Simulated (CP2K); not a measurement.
**HBS (hydrogen boron sulfide): B3LYP/6-31G(d) (spherical functions)**

Aim: the energy change on altering one bond length of HBS (hydrogen boron sulfide) at B3LYP/6-31G* (spherical functions), from 2 runs. 

The results are computed with CP2K 2026.2.

10 further runs of the same task are left out: 8 that didn't finish, 2 set aside as unsound or not needed.

**The experiment to reproduce.**

NIST CCCBDB quotes, for the gas: dipole moment 1.3 D.

The results are compared with them further down.

## 1. Starting point

HBS has 3 atoms, charge 0, and is taken as a singlet. SMILES: `B=S`. Geometry: relaxed at PBE0-D4/def2-TZVP.

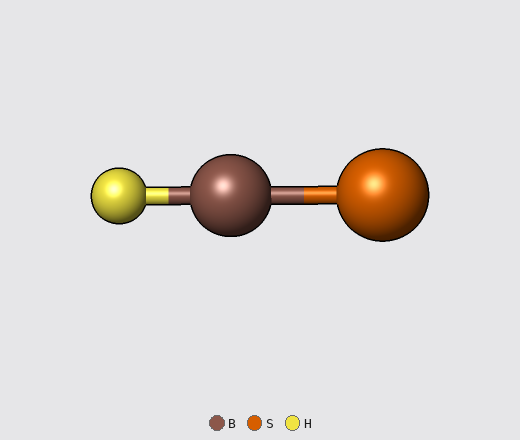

Viewed from a chosen angle; boron brown, sulfur orange, hydrogen yellow.

## 2. A single-point energy at B3LYP/6-31G(d) (spherical functions)

The input, molecule.xyz:

```xyz
3

B     -0.038660    -0.014560     0.134750
S      0.399170     0.147640    -1.393290
H     -0.360510    -0.133080     1.258530
```

The input, mol.inp:

```
&GLOBAL
  PROJECT mol
  RUN_TYPE ENERGY
  PRINT_LEVEL MEDIUM
&END GLOBAL
&FORCE_EVAL
  METHOD QS
  &DFT
    BASIS_SET_FILE_NAME ./6_31gs.basis
    POTENTIAL_FILE_NAME POTENTIAL
    &QS
      METHOD GAPW
      EPS_DEFAULT 1.0E-10
    &END QS
    &MGRID
      CUTOFF 280
      REL_CUTOFF 50
      NGRIDS 4
    &END MGRID
    &POISSON
      PERIODIC NONE
      POISSON_SOLVER MULTIPOLE
    &END POISSON
    &SCF
      SCF_GUESS ATOMIC
      EPS_SCF 1.0E-07
      MAX_SCF 150
      ADDED_MOS 3
      &DIAGONALIZATION
        ALGORITHM STANDARD
      &END DIAGONALIZATION
      &MIXING
        METHOD DIRECT_P_MIXING
        ALPHA 0.4
      &END MIXING
    &END SCF
    &XC
      &XC_FUNCTIONAL
        &HYB_GGA_XC_B3LYP
        &END HYB_GGA_XC_B3LYP
      &END XC_FUNCTIONAL
      &HF
        FRACTION 0.2
        &SCREENING
          EPS_SCHWARZ 1.0E-10
        &END SCREENING
        &MEMORY
          MAX_MEMORY 1050
        &END MEMORY
      &END HF
    &END XC
    &PRINT
      &MOMENTS
        PERIODIC F
        REFERENCE COM
        MAX_MOMENT 1
      &END MOMENTS
      &MO ON
        ENERGIES T
        OCCUPATION_NUMBERS T
        NDIGITS 6
        &EACH
          QS_SCF 0
        &END EACH
        ADD_LAST NUMERIC
      &END MO
      &LOWDIN ON
      &END LOWDIN
      &HIRSHFELD OFF
      &END HIRSHFELD
    &END PRINT
  &END DFT
  &SUBSYS
    &CELL
      ABC 7.8 7.3 9.7
      PERIODIC NONE
    &END CELL
    &TOPOLOGY
      COORD_FILE_NAME molecule.xyz
      COORD_FILE_FORMAT XYZ
      &CENTER_COORDINATES
      &END CENTER_COORDINATES
    &END TOPOLOGY
    &KIND B
      BASIS_SET 6-31Gs
      POTENTIAL ALL
      LEBEDEV_GRID 194
      RADIAL_GRID 100
    &END KIND
    &KIND S
      BASIS_SET 6-31Gs
      POTENTIAL ALL
      LEBEDEV_GRID 194
      RADIAL_GRID 100
    &END KIND
    &KIND H
      BASIS_SET 6-31Gs
      POTENTIAL ALL
      LEBEDEV_GRID 194
      RADIAL_GRID 100
    &END KIND
  &END SUBSYS
&END FORCE_EVAL
```

Launch:

```sh
OMP_NUM_THREADS=1 cp2k.psmp mol.inp > mol.out
```

Standard output (excerpt; [...] marks lines left out):

```text
CP2K| version string:                                       CP2K version 2026.2
[...]
 GLOBAL| Method name                                                        CP2K
[...]
 GLOBAL| Run type                                                         ENERGY
[...]
 DFT| Spin restricted Kohn-Sham (RKS) calculation                            RKS
 DFT| Multiplicity                                                             1
[...]
 DFT| Charge                                                                   0
[...]
 FUNCTIONAL| HYB_GGA_XC_B3LYP:
[...]
 QS| Method:                                                                GAPW
[...]
 QS| Density cutoff [a.u.]:                                                140.0
[...]
 QS| Relative density cutoff [a.u.]:                                        25.0
[...]
                             - Atoms:                                          3
[...]
                             - Spherical basis functions:                     34
[...]
 Number of electrons:                                                         22
[...]
     1 P_Mix/Diag. 0.40E+00    2.0     0.72485144      -423.8059505839 -4.24E+02
[...]
    13 DIIS/Diag.  0.17E-06    0.7     0.00000009      -423.6508073248 -1.25E-12
  *** SCF run converged in    13 steps ***
[...]
  Overlap energy of the core charge distribution:               0.00002279132078
  Self energy of the core charge distribution:               -189.60630389651635
  Core Hamiltonian energy:                                   -234.39902726268485
  Hartree energy:                                              44.83309384065682
  Exchange-correlation energy:                                 -3.49545804790103
  Hartree-Fock Exchange energy:                                -5.84979341011586
[...]
                     Mulliken Population Analysis
 #  Atom  Element  Kind  Atomic population                           Net charge
       1     B        1          4.851407                              0.148593
       2     S        2         16.192807                             -0.192807
       3     H        3          0.955785                              0.044215
 # Total charge                             22.000000                 -0.000000
[...]
  Dipole moment [Debye]
    X= -0.4334935E+00 Y= -0.1614910E+00 Z=  0.1493853E+01  Total=      1.5638389
 ENERGY| Total FORCE_EVAL ( QS ) energy [hartree]           -423.650807324825678
[...]
```

It took 11 s on 1 thread of Arm Neoverse V1, shared host; peak memory 0.38 GiB.

## 3. The distorted shape at the same level

mol.inp, as its differences from that of step 2:

```diff
@@ -1,8 +1,3 @@
-&GLOBAL
-  PROJECT mol
-  RUN_TYPE ENERGY
-  PRINT_LEVEL MEDIUM
-&END GLOBAL
 &FORCE_EVAL
-  METHOD QS
+  METHOD QUICKSTEP
   &DFT
@@ -10,2 +5,4 @@
     POTENTIAL_FILE_NAME POTENTIAL
+    CHARGE 0
+    MULTIPLICITY 1
     &QS
@@ -14,2 +11,3 @@
     &END QS
+    # plane-wave cutoff in Ry
     &MGRID
@@ -19,2 +17,3 @@
     &END MGRID
+    # cluster boundary conditions
     &POISSON
@@ -23,2 +22,3 @@
     &END POISSON
+    # SCF settings
     &SCF
@@ -36,2 +36,3 @@
     &END SCF
+    # exchange and correlation
     &XC
@@ -45,3 +46,7 @@
           EPS_SCHWARZ 1.0E-10
+          SCREEN_ON_INITIAL_P F
         &END SCREENING
+        &INTERACTION_POTENTIAL
+          POTENTIAL_TYPE COULOMB
+        &END INTERACTION_POTENTIAL
         &MEMORY
@@ -51,2 +56,3 @@
     &END XC
+    # extra output
     &PRINT
@@ -73,9 +79,13 @@
   &SUBSYS
+    # box in angstrom
     &CELL
-      ABC 7.8 7.3 9.7
+      ABC [angstrom] 7.8 7.3 9.8
       PERIODIC NONE
     &END CELL
+    &COORD
+      B      0.009618     0.003218    -0.033820
+      S      0.447448     0.165418    -1.561860
+      H     -0.360510    -0.133080     1.258530
+    &END COORD
     &TOPOLOGY
-      COORD_FILE_NAME molecule.xyz
-      COORD_FILE_FORMAT XYZ
       &CENTER_COORDINATES
@@ -103 +113,7 @@
 &END FORCE_EVAL
+
+&GLOBAL
+  PROJECT_NAME mol
+  RUN_TYPE ENERGY
+  PRINT_LEVEL MEDIUM
+&END GLOBAL
```

Launch:

```sh
OMP_NUM_THREADS=1 cp2k.psmp -i mol.inp > mol.out 2>&1
```

Standard output (excerpt; [...] marks lines left out):

```text
CP2K| version string:                                       CP2K version 2026.2
[...]
 GLOBAL| Method name                                                        CP2K
[...]
 GLOBAL| Run type                                                         ENERGY
[...]
 DFT| Spin restricted Kohn-Sham (RKS) calculation                            RKS
 DFT| Multiplicity                                                             1
[...]
 DFT| Charge                                                                   0
[...]
 FUNCTIONAL| HYB_GGA_XC_B3LYP:
[...]
 QS| Method:                                                                GAPW
[...]
 QS| Density cutoff [a.u.]:                                                140.0
[...]
 QS| Relative density cutoff [a.u.]:                                        25.0
[...]
                             - Atoms:                                          3
[...]
                             - Spherical basis functions:                     34
[...]
 Number of electrons:                                                         22
[...]
     1 P_Mix/Diag. 0.40E+00    1.9     0.69251401      -423.7648292472 -4.24E+02
[...]
    13 DIIS/Diag.  0.97E-07    0.7     0.00000007      -423.6389108128 -9.09E-13
  *** SCF run converged in    13 steps ***
[...]
  Overlap energy of the core charge distribution:               0.00001538448932
  Self energy of the core charge distribution:               -189.60630389651635
  Core Hamiltonian energy:                                   -234.50606393372567
  Hartree energy:                                              44.92293743226815
  Exchange-correlation energy:                                 -3.46118114143849
  Hartree-Fock Exchange energy:                                -5.83973872565104
[...]
                     Mulliken Population Analysis
 #  Atom  Element  Kind  Atomic population                           Net charge
       1     B        1          4.851767                              0.148233
       2     S        2         16.190595                             -0.190595
       3     H        3          0.957638                              0.042362
 # Total charge                             22.000000                 -0.000000
[...]
  Dipole moment [Debye]
    X= -0.4100553E+00 Y= -0.1527180E+00 Z=  0.1412963E+01  Total=      1.4791659
 ENERGY| Total FORCE_EVAL ( QS ) energy [hartree]           -423.638910812822928
[...]
```

Wall time 11 s (1 thread of Arm Neoverse V1, shared host); peak memory 0.38 GiB.

## 4. Outcome

At B3LYP/6-31G* (spherical functions):

| quantity | value |
| --- | --- |
| first shape: total energy | -423.65081 Eh |
| first shape: dipole moment | 1.56 D |
| first shape: HOMO energy | -8.10 eV |
| first shape: LUMO energy | -1.03 eV |
| first shape: HOMO–LUMO gap | 7.07 eV |
| distorted shape: total energy | -423.63891 Eh |
| distorted shape: dipole moment | 1.48 D |
| distorted shape: HOMO energy | -8.15 eV |
| distorted shape: LUMO energy | -1.05 eV |
| distorted shape: HOMO–LUMO gap | 7.10 eV |
| energy change with the B1–H3 bond stretched from 1.175 to 1.351 Å | 0.324 eV |

In words: With the B1–H3 bond stretched from 1.175 to 1.351 Å the energy rises by 0.32 eV (7.5 kcal/mol). The first shape isn't relaxed at this level, so the change isn't measured from a minimum. Experiment gives 1.30 D for the dipole moment (NIST CCCBDB), so the computed value is 0.26 D (20 %) too high.
